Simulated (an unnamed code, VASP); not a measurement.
# Cross-check of MnSe between VASP and the unnamed code

Aim: how closely do two programs agree when they are given the same cell, functional and k mesh?

Calculated with the unnamed code; plane waves, with VASP 6.6.1 beside it; single point at PBEsol.

The database entry behind the starting cell differs from later determinations by our own check (about 0.4 % short), so it need not match the best structure at ambient conditions.

## 1. The structure

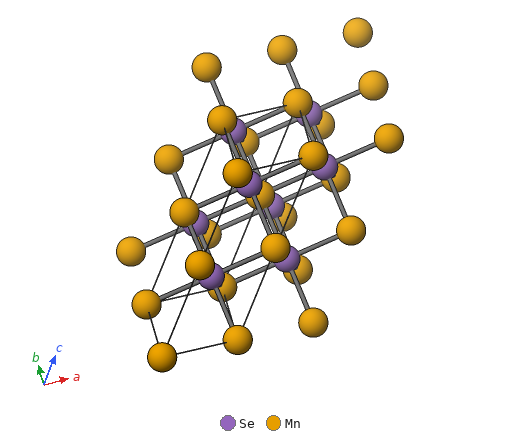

Start, viewed from a free direction; selenium purple, manganese orange. 2×2×1 cells are drawn. Bonds to atoms that aren't drawn are left out. Some periodic images of atoms are drawn too.

## 2. The unnamed code: single point, PBEsol

The unnamed code runs on its default PAW (the set named soft_2) files.

With cell and atoms fixed, the geometry can't cause a difference; cores, projectors, grids and the points listed under the comparison can.

Input file input.yaml:

```yaml
crystal:
  lattice:
    - [0.0, 2.72, 2.72]
    - [2.72, 0.0, 2.72]
    - [5.44, 5.44, 0.0]
  atoms:
    - { symbol: Se, position: [0.5, 0.5, 0.25] }
    - { symbol: Se, position: [0.5, 0.5, 0.75] }
    - { symbol: Mn, position: [0.0, 0.0, 0.0], spin: 4.0 }
    - { symbol: Mn, position: [0.0, 0.0, 0.5], spin: -4.0 }
hamiltonian:
  xc: pbesol
  pseudopotentials: { kind: paw }
magnetization:
  spin_polarized: true
kpoints:
  mp_grid: { grid: [8, 8, 8] }
scf:
  occupations: { method: gaussian, width: 0.05 }
  n_extra_bands: 11
output:
  forces: true
  stress: true
  eigenvalues: true
  write_density: true
  write_potential: true
  elf: true
  volumetric_format: npy
```

Launch:

```sh
> dft run input.yaml --threads 2 --pin off --max-ram 4608MiB --backend cpu --events-out ev --progress --plain --runs-dir out
```

Numbers of over 12 decimals in the logs are rounded to 6 here.

Output:

```text
scf.n_extra_bands = 11 over 31 filled bands (N_el = 62.0): the run solves 42 bands
Engine: dft, aarch64-unknown-linux-gnu
Pseudopotentials: kind: paw
Pseudopotential: Se, paw, valence charge 16, recommended cutoff 420 eV (normal), Se.paw
Pseudopotential: Mn, paw, valence charge 15, recommended cutoff 420 eV (normal), Mn.paw
Functional definition: PBEsol
  exchange = pbesol_x
  correlation = pbesol_c
Crystal: 4 atoms, lattice volume = 80.495 Å³
Basis set: ecut = 420 eV, 1527 PW (Γ), exchange–correlation on 54×54×108 points (8 copies of the dense FFT grid, shifted against one another)
Bands: 42, of which v1, the nominal top of the filled ones, is band 31 counted from 1 (30 counted from 0)
Symmetry: 12 space group operations
Space group: R-3m (ITA 166), of the structure as read, at distance tolerance 4.3e-5 Å
Magnetic group: BNS 166.102 (UNI 1332), of the structure as read, at distance tolerance 4.3e-5 Å
k-points: 65 of 512
Non-local potential: Se, projectors of the file, l = 0: 2, l = 1: 2, l = 2: 3, l = 3: 1
Non-local potential: Mn, projectors of the file, l = 0: 3, l = 1: 2, l = 2: 3, l = 3: 1
PAW form: soft (Blöchl's): semilocal exchange-correlation on the pseudo side does not see the compensation charge
PAW frozen core: Se, regenerated for the run's functional, and the local potential with it (the file was generated under x = pbe(κ = 0.804, μ = 0.219515), c = pbe(β = 0.066725))
PAW frozen core: Mn, regenerated for the run's functional, and the local potential with it (the file was generated under x = pbe(κ = 0.804, μ = 0.219515), c = pbe(β = 0.066725))
PAW one-centre angular grid: Se, 590 points (default); XC on 64 Gauss nodes
PAW one-centre angular grid: Mn, 590 points (default); XC on 64 Gauss nodes
Initial density: superposition of atomic densities (chi_scale 0.1, normalization cell, long waves kept (reshape's long-wave potential 0.00 eV rms))
Starting moments: Σ|m| = 8 μB on 2 of 4 sites
Starting magnetic order: antiferromagnet; a translation exchanges its spin sublattices: spin-degenerate at every k-point
Initial wavefunctions: pseudopotential atomic-orbital guess
Functional: x = pbesol(κ = 0.804, μ = 0.123457), c = pbesol(β = 0.046)
SCF iter   1: F=—  HF=-18588.224760 eV  |F-HF|=—  |Δ(HF+E_count)|=         —  Δρ=7.86e-2 (↑7.86e-2 ↓7.86e-2)  dr2=1.83e1  dr2_m=6.24e-1  M=0.000 μB ∫|m|=8.137 μB  β_m=0.30  ethr=3.10e-3  ⟨swp⟩=4.8  Hψ=9123  notcnv=0  defer=25
Mixer restart at iter 1: flushing history
preconditioner: auto → Kerker (q_TF=auto, 2.612 Å⁻¹)  [metal: Δε(μ)=0.006 eV  Ē_g=8.033 eV  σ=0.050 eV  W_gap=0.07  n_scr=28 (ndim 8)  ℏωp=21.1 eV  f_vac=0.000  D(μ)=2.58/eV (n_scr^D=22)]
spin=Collinear: Kerker preconditioning applied to the charge; magnetization (m = ρ↑ − ρ↓) channel mixes plain (no charge-response kernel on spin).
SCF iter   2: F=—  HF=-18587.526854 eV  |F-HF|=—  |Δ(HF+E_count)|=   6.98e-1  Δρ=3.79e-2 (↑3.79e-2 ↓3.79e-2)  dr2=4.03e0  dr2_m=3.84e-1  M=0.000 μB ∫|m|=8.522 μB  β_m=0.41  ethr=3.10e-3  ⟨swp⟩=3.0  Hψ=5916  notcnv=0  defer=310
SCF iter   3: F=—  HF=-18587.129105 eV  |F-HF|=—  |Δ(HF+E_count)|=   3.98e-1  Δρ=1.44e-2 (↑1.44e-2 ↓1.44e-2)  dr2=5.69e-1  dr2_m=6.31e-2  M=0.000 μB ∫|m|=8.688 μB  β_m=0.57  ethr=3.10e-3  ⟨swp⟩=2.6  Hψ=4121  notcnv=0  defer=284
SCF iter   4: F=—  HF=-18586.892934 eV  |F-HF|=—  |Δ(HF+E_count)|=   2.36e-1  Δρ=5.60e-3 (↑5.60e-3 ↓5.60e-3)  dr2=4.30e-2  dr2_m=1.83e-3  M=0.000 μB ∫|m|=8.828 μB  β_m=0.78  ethr=9.18e-4  ⟨swp⟩=3.0  Hψ=4267  notcnv=0  defer=284
SCF iter   5: F=—  HF=-18586.931732 eV  |F-HF|=—  |Δ(HF+E_count)|=   3.88e-2  Δρ=2.45e-3 (↑2.45e-3 ↓2.45e-3)  dr2=1.33e-2  dr2_m=1.14e-3  M=0.000 μB ∫|m|=8.881 μB  β_m=0.89  ethr=6.93e-5  ⟨swp⟩=2.4  Hψ=4219  notcnv=0  defer=282
SCF iter   6: F=—  HF=-18586.931966 eV  |F-HF|=—  |Δ(HF+E_count)|=   2.34e-4  Δρ=6.56e-4 (↑6.56e-4 ↓6.56e-4)  dr2=4.45e-4  dr2_m=2.17e-4  M=0.000 μB ∫|m|=8.881 μB  β_m=0.86  ethr=2.14e-5  ⟨swp⟩=2.0  Hψ=3850  notcnv=0  defer=282
SCF iter   7: F=—  HF=-18586.931915 eV  |F-HF|=—  |Δ(HF+E_count)|=   5.05e-5  Δρ=2.63e-4 (↑2.63e-4 ↓2.63e-4)  dr2=9.42e-5  dr2_m=3.66e-5  M=0.000 μB ∫|m|=8.882 μB  β_m=0.81  ethr=7.18e-7  ⟨swp⟩=2.0  Hψ=4443  notcnv=0  defer=282
SCF iter   8: F=—  HF=-18586.931901 eV  |F-HF|=—  |Δ(HF+E_count)|=   1.38e-5  Δρ=7.18e-5 (↑7.18e-5 ↓7.18e-5)  dr2=6.51e-6  dr2_m=2.50e-6  M=0.000 μB ∫|m|=8.881 μB  β_m=0.91  ethr=1.52e-7  ⟨swp⟩=2.0  Hψ=4420  notcnv=0  defer=282
SCF iter   9: F=—  HF=-18586.931905 eV  |F-HF|=—  |Δ(HF+E_count)|=   4.22e-6  Δρ=1.30e-5 (↑1.30e-5 ↓1.30e-5)  dr2=5.62e-7  dr2_m=1.27e-8  M=0.000 μB ∫|m|=8.881 μB  β_m=0.95  ethr=1.05e-8  ⟨swp⟩=2.0  Hψ=3643  notcnv=0  defer=282
SCF iter  10: F=—  HF=-18586.931906 eV  |F-HF|=—  |Δ(HF+E_count)|=   2.36e-7  Δρ=5.63e-6 (↑5.63e-6 ↓5.63e-6)  dr2=7.29e-8  dr2_m=1.11e-8  M=0.000 μB ∫|m|=8.881 μB  β_m=0.98  ethr=9.07e-10  ⟨swp⟩=2.0  Hψ=3540  notcnv=0  defer=282
SCF iter  11: F=-18586.931906 eV  HF=-18586.931906 eV  |F-HF|=1.14e-9  |Δ(HF+E_count)|=   2.34e-9  Δρ=8.97e-7 (↑8.97e-7 ↓8.97e-7)  dr2=1.93e-9  dr2_m=6.54e-11  M=0.000 μB ∫|m|=8.881 μB  ethr=1.18e-10  ⟨swp⟩=10.8  Hψ=17756  notcnv=0
SCF 1 converged in 11 iterations: F = -18586.931906 eV  dr2 = 1.93e-9
  greatest PAW one-centre occupation: 1.003 electrons in one spin orbital (limit 2), on the Mn atom at site 3 (counted from 0), in its partial waves of l = 1
SCF converged after 11 iterations
Magnetization: 0.0000 μB (31.0000 up, 31.0000 down)
Absolute magnetization: 8.8867 μB (∫|ρ↑−ρ↓|, with the PAW one-centre terms)
Spin contamination: 4.6743 ħ² per cell (⟨S²⟩ above its minimum at these occupations)
Per-site moments (μB) at R_I (Å): [(-1.0941389485563375e-15, 1.122), (1.147740986627549e-15, 1.122000), (4.187546, 1.122000), (-4.187546, 1.122)]
Free energy (F): -18586.931906 eV
Harris-Foulkes:  -18586.931906 eV  (|F-HF|=1.14e-9)
Internal energy: -18586.931906 eV  (E = F + TS)
E sigma→0 (E₀):  -18586.931906 eV
Fermi energy:    11.025423 eV
--- Per-component energies (eV) ---
  E_band       = -1298.929660
  E_kinetic    = 836.176758
  E_local      = -8820.646579  (includes V_loc(G=0)·N_el)
  E_nonlocal   = -676.773446
  E_hartree    = 4011.498174
  E_xc         = -426.001575
  E_vxc        = -477.885409  (∫ρ·V_xc dr)
  E_paw        = -6291.508044  (= ΣΔE_a)
  E_vpaw       = -182.793663  (= ΣTr[D̂ρ^β])
  E_aug_tail   = -0.001209  (compensation charges beyond the density's cutoff)
  E_ewald      = -7222.032187
  E_core_change = 2.356201  (= ΣΔE_core)
  E_smearing   = -0.000000  (= −TS)
  E_closure    = 0.000000  (closes the sum)
  Σ components = -18586.931906   (vs F -18586.931906, Δ=0.00e0)
--- Forces (eV/Å), atoms counted from 1 ---
  atom   1  Se     0.00000000     0.00000000    -0.00000000
  atom   2  Se    -0.00000000    -0.00000000     0.00000000
  atom   3  Mn     0.00000000     0.00000000    -0.00000000
  atom   4  Mn     0.00000000     0.00000000     0.00000000
  max |Σ_I F_I| component: 4.84e-29 eV/Å
--- Stress (GPa, compression-positive) ---
       -5.171526      -0.100724       0.100724
       -0.100724      -5.171526       0.100724
        0.100724       0.100724      -5.171526
  P = ⅓ Tr σ = -5.1715 GPa (-51.715 kbar)
--- Band table (eV; the first three rows and the last of 130) ---
  k-point 0 ↑: bands = [... 27 lower, 9.4977, 9.6645, 9.6645, 9.6697, 11.7524, 11.7524, 11.8150, 12.4785, ... 7 higher]
  k-point 1 ↑: bands = [... 27 lower, 9.1912, 9.3138, 9.9858, 9.9858, 11.7459, 11.7459, 11.8286, 12.8093, ... 7 higher]
  k-point 2 ↑: bands = [... 27 lower, 8.8676, 8.8676, 10.3490, 10.3490, 11.7287, 11.7287, 11.7782, 13.0231, ... 7 higher]
  k-point 64 ↓: bands = [... 27 lower, 8.3245, 8.5203, 9.2391, 9.7166, 11.8560, 11.9680, 12.1729, 12.2608, ... 7 higher]
```

The job ended after 11 s (2 threads of Arm Neoverse V2, shared host; peak memory 0.6 GiB; 22 s of CPU time).

The run ends at a pressure of -5.17 GPa.

## 3. VASP: single point, PBEsol

The same cell, functional, mesh and smearing now go to VASP, with its own data sets and cutoff.

Lines of VASP's logs that name or quote its potential files are left out.

Input file INCAR:

```
SYSTEM = MnSe
PREC = Accurate
ENCUT = 400
EDIFF = 1E-05
NELM = 100
ISMEAR = 0
SIGMA = 0.05
LREAL = .FALSE.
ALGO = Normal
GGA = PS
NBANDS = 27
ISPIN = 2
MAGMOM = 0 0 4 -4
LMAXMIX = 4
LORBIT = 11
LWAVE = .FALSE.
LCHARG = .FALSE.
KPAR = 4
```

Input file POSCAR:

```
MnSe
1.0
    0.0000000000      2.7200000000      2.7200000000
    2.7200000000      0.0000000000      2.7200000000
    5.4400000000      5.4400000000      0.0000000000
Se Mn
2 2
Direct
    0.5000000000      0.5000000000      0.2500000000
    0.5000000000      0.5000000000      0.7500000000
    0.0000000000      0.0000000000      0.0000000000
    0.0000000000      0.0000000000      0.5000000000
```

Input file KPOINTS:

```
Automatic mesh
0
Gamma
8 8 8
0 0 0
```

PAW data sets: Se and Mn_pv (PBE family, release 64).

Launch:

```sh
> mpirun -np 4 vasp_std
```

Output:

```text
[banner, memory and clock lines left out]
running    4 mpi-ranks, on    1 nodes
 distrk:  each k-point on    1 cores,    4 groups
 distr:  one band on    1 cores,    1 groups

 POSCAR found type information on POSCAR SeMn
 POSCAR found :  2 types and       4 ions
|                                                                             |
|               ----> ADVICE to this user running VASP <----                  |
|                                                                             |
|     You enforced a specific xc type in the INCAR file but a different       |
|     [... a line on the potential file left out ...]
|     I HOPE YOU KNOW WHAT YOU ARE DOING!                                     |
|                                                                             |

 LDA part: xc-table for (Slater+PW92), standard interpolation
 POSCAR, INCAR and KPOINTS ok, starting setup
 FFT: planning ... GRIDC
 FFT: planning ... GRID_SOFT
 FFT: planning ... GRID
 WAVECAR not read
 entering main loop
       N       E                     dE             d eps       ncg     rms          rms(c)
DAV:   1     0.310770141610E+03    0.31077E+03   -0.18426E+04  8004   0.122E+03
DAV:   2    -0.688224876598E+01   -0.31765E+03   -0.30682E+03  7140   0.359E+02
DAV:   3    -0.294880475736E+02   -0.22606E+02   -0.22181E+02  8279   0.994E+01
DAV:   4    -0.300486229122E+02   -0.56058E+00   -0.55885E+00  7980   0.153E+01
DAV:   5    -0.300557960502E+02   -0.71731E-02   -0.71715E-02  8025   0.205E+00    0.129E+01
DAV:   6    -0.282931453076E+02    0.17627E+01   -0.19092E+01  8169   0.405E+01    0.128E+01
DAV:   7    -0.281833235871E+02    0.10982E+00   -0.22820E+00  7440   0.160E+01    0.679E+00
DAV:   8    -0.281824155937E+02    0.90799E-03   -0.15869E-01  8389   0.280E+00    0.369E+00
DAV:   9    -0.281695373122E+02    0.12878E-01   -0.33685E-02  7757   0.196E+00    0.386E-01
DAV:  10    -0.281719024070E+02   -0.23651E-02   -0.91419E-03  7482   0.796E-01    0.172E-01
DAV:  11    -0.281721365689E+02   -0.23416E-03   -0.72693E-04  7591   0.172E-01    0.825E-02
DAV:  12    -0.281721767319E+02   -0.40163E-04   -0.35001E-04  7613   0.873E-02    0.554E-02
DAV:  13    -0.281721883160E+02   -0.11584E-04   -0.15127E-05  6025   0.256E-02    0.262E-02
DAV:  14    -0.281721903034E+02   -0.19874E-05   -0.42756E-06  3990   0.186E-02
   1 F= -.28172190E+02 E0= -.28172190E+02  d E =-.277884E-16  mag=     0.0000
```

From OUTCAR (step 3):

```text
ion  position               nearest neighbor table
   1  0.500  0.500  0.250-   3 2.72   3 2.72   4 2.72   3 2.72   4 2.72   4 2.72
   2  0.500  0.500  0.750-   4 2.72   3 2.72   4 2.72   3 2.72   4 2.72   3 2.72
   3  0.000  0.000  0.000-   2 2.72   1 2.72   2 2.72   1 2.72   2 2.72   1 2.72
   4  0.000  0.000  0.500-   1 2.72   1 2.72   2 2.72   1 2.72   2 2.72   2 2.72

  LATTYP: Found a trigonal (rhomboedric) cell.
 ALAT       =     6.6626121004
 COS(alpha) =     0.8333333333

 Subroutine GETGRP returns: Found 12 space group operations
 (whereof 12 operations were pure point group operations)

The static configuration has the point symmetry D_3d.

 Found     65 irreducible k-points:

   k-points           NKPTS =     65   k-points in BZ     NKDIM =     65   number of bands    NBANDS=     27

   dimension x,y,z NGX =    28 NGY =   28 NGZ =   50
   dimension x,y,z NGXF=    56 NGYF=   56 NGZF=  100

   ENCUT  =  400.0 eV  29.40 Ry    5.42 a.u.   6.27  6.27 12.55*2*pi/ulx,y,z

   NELECT =      38.0000    total number of electrons

 k-points in reciprocal lattice and weights: Automatic mesh
   0.00000000  0.00000000  0.00000000       0.002
   0.12500000  0.00000000  0.00000000       0.012
   0.25000000  0.00000000  0.00000000       0.012
   0.37500000  0.00000000  0.00000000       0.012
   0.50000000  0.00000000  0.00000000       0.006
   0.12500000  0.12500000  0.00000000       0.012
   0.25000000  0.12500000  0.00000000       0.023
   0.37500000  0.12500000  0.00000000       0.023
   0.50000000  0.12500000  0.00000000       0.023
[...]
0.00000000  0.00000000  0.50000000       0.002
   0.50000000  0.00000000  0.50000000       0.006

 average (electrostatic) potential at core
       1 -52.8770       2 -52.8770       3 -69.3958       4 -69.3958

 E-fermi :   5.5640

 spin component 1
 k-point     1 :       0.0000    0.0000    0.0000
  band No.  band energies     occupation
    ...
     15       4.0263      1.00000
     16       4.0263      1.00000
     17       4.2117      1.00000
     18       4.2117      1.00000
     19       4.2170      1.00000
     20       6.2629      0.00000
     21       6.2629      0.00000
     22       6.3275      0.00000
     23       7.0325      0.00000
     24       7.7633      0.00000
    ...

 k-point     2 :       0.1250    0.0000    0.0000
  band No.  band energies     occupation
    ...
     15       3.1106      1.00000
     16       3.4049      1.00000
     17       3.5294      1.00000
     18       4.6512      1.00000
     19       4.7065      1.00000
     20       6.2077      0.00000
     21       6.3828      0.00000
     22       6.4275      0.00000
     23       7.2026      0.00000
     24       7.3208      0.00000
    ...

 k-point     3 :       0.2500    0.0000    0.0000
  band No.  band energies     occupation
    ...
     15       2.5234      1.00000
     16       2.9339      1.00000
     17       3.1667      1.00000
     18       4.7129      1.00000
     19       4.7891      1.00000
     20       6.0467      0.00000
     21       6.5148      0.00000
     22       6.6356      0.00000
     23       7.1271      0.00000
     24       7.2278      0.00000
    ...

 k-point     4 :       0.3750    0.0000    0.0000
  band No.  band energies     occupation
    ...
     15       2.4899      1.00000
     16       2.8493      1.00000
     17       2.9211      1.00000
     18       4.3969      1.00000
     19       4.6459      1.00000
     20       5.9288      0.00000
     21       6.6631      0.00000
     22       6.6800      0.00000
     23       7.1555      0.00000
     24       7.6106      0.00000
    ...

 k-point     5 :       0.5000    0.0000    0.0000
  band No.  band energies     occupation
    ...
     15       2.5018      1.00000
     16       2.6735      1.00000
     17       2.8200      1.00000
     18       4.2281      1.00000
     19       4.5611      1.00000
     20       5.8352      0.00000
     21       6.4544      0.00000
     22       6.7425      0.00000
     23       6.8290      0.00000
     24       7.8796      0.00000
    ...

 k-point     6 :       0.1250    0.1250    0.0000
  band No.  band energies     occupation
    ...
     15       2.7591      1.00000
     16       3.8980      1.00000
     17       3.9643      1.00000
     18       4.1078      1.00000
     19       4.2973      1.00000
     20       6.2336      0.00000
     21       6.3572      0.00000
     22       6.4214      0.00000
     23       6.9283      0.00000
     24       7.6895      0.00000
    ...

  Total       -2.7686563     -2.7686563     -2.7686563     -0.0468313      0.0468313      0.0468313
  in kB      -55.1077808    -55.1077808    -55.1077808     -0.9321374      0.9321374      0.9321374
  external PRESSURE =     -55.1077808 kB  Pullay stress =       0.0000000 kB

  energy-cutoff  :      400.00
  volume of cell :       80.49
      direct lattice vectors                 reciprocal lattice vectors
     0.000000000  2.720000000  2.720000000    -0.183823529  0.183823529  0.183823529
     2.720000000  0.000000000  2.720000000     0.183823529 -0.183823529  0.183823529
     5.440000000  5.440000000  0.000000000     0.091911765  0.091911765 -0.091911765

 POSITION                                       TOTAL-FORCE (eV/Angst)
 -----------------------------------------------------------------------------------
      2.72000      2.72000      2.72000        -0.000000      0.000000      0.000000
      5.44000      5.44000      2.72000         0.000000     -0.000000      0.000000
      0.00000      0.00000      0.00000         0.000000     -0.000000     -0.000000
      2.72000      2.72000      0.00000         0.000000      0.000000     -0.000000
 -----------------------------------------------------------------------------------
    total drift:                               -0.000000      0.000000      0.000000

  FREE ENERGIE OF THE ION-ELECTRON SYSTEM (eV)
  ---------------------------------------------------
  free  energy   TOTEN  =       -28.1721903034 eV

  energy  without entropy=      -28.1721903034  energy(sigma->0) =      -28.17219030

 total charge
# of ion       s       p       d       tot
------------------------------------------
    1        1.448   2.384   0.032   3.863
    2        1.448   2.384   0.032   3.863
    3        0.217   6.151   4.951  11.319
    4        0.217   6.151   4.951  11.319
--------------------------------------------------
tot          3.330  17.070   9.965  30.365

 magnetization (x)
# of ion       s       p       d       tot
------------------------------------------
    1        0.000   0.000   0.000   0.000
    2        0.000   0.000   0.000   0.000
    3        0.021   0.016   4.143   4.179
    4       -0.021  -0.016  -4.143  -4.179
--------------------------------------------------
tot          0.000   0.000   0.000   0.000

[... 1 further part left out ...]
```

The run ends at a pressure of -5.51 GPa.

## 4. Differences

Known differences besides the PAW data sets themselves: the data sets hold 62 valence electrons in the unnamed code (default PAW (the set named soft_2) files) and 38 in VASP; the cutoff is 420 eV in the unnamed code and 400 eV in VASP; the unnamed code makes its cores anew for this functional, VASP keeps those of its PBE data sets; VASP leaves aspherical gradient terms in its spheres out (LASPH is not set), the unnamed code keeps them; site moments are counted in spheres of each program's own size. Total energies have different zeros and are not compared.

Both answers:

```
              quantity  unnamed  VASP  difference
        pressure (GPa)   -5.17  -5.51       +0.34
gap on the k mesh (eV)   0.583  0.567      +0.016
    moment on Mn4 (μB)   -4.19  -4.18       -0.01
    moment on Mn3 (μB)    4.19   4.18       +0.01
```

## 5. What moves the difference

An all-electron run, which needs no data sets, serves as referee.

```csv
run,difference in gap on the k mesh (eV)
as above,0.016
The unnamed code's all-electron LAPW method,0.018
```

The further unnamed-code run took 41 s on 2 threads of Arm Neoverse V2, shared host.

## 6. Results

| Property | Result |
| --- | --- |
| difference in gap on the k mesh (single point, PBEsol) | 0.016 eV |

The difference in gap on the k mesh is 0.016 eV (single point, PBEsol), within the 0.08 eV picked in this series as the mark of a large difference. For single point, PBEsol: no further run halves the difference in gap on the k mesh; only the unnamed code's side was varied. The all-electron run, which needs no data set, lies 0.018 eV from VASP and 0.0020 eV from the unnamed code's PAW result, so it sides with the unnamed code. Differences of this kind measure data sets and numerical settings, not the functional's error against experiment.

[Lines on the potential files, build, host, timing and source positions are cut from VASP's logs without a mark.]

[Logs are printed without paths, hosts, clocks, repeated set-up lines and the standing remarks that a program may print on its own settings, such as how far it seeks lower states.]

[Hosts, paths, dates, database ids (printed as entryN), source tags and the programs' standing remarks are cut or masked in the printed files.]
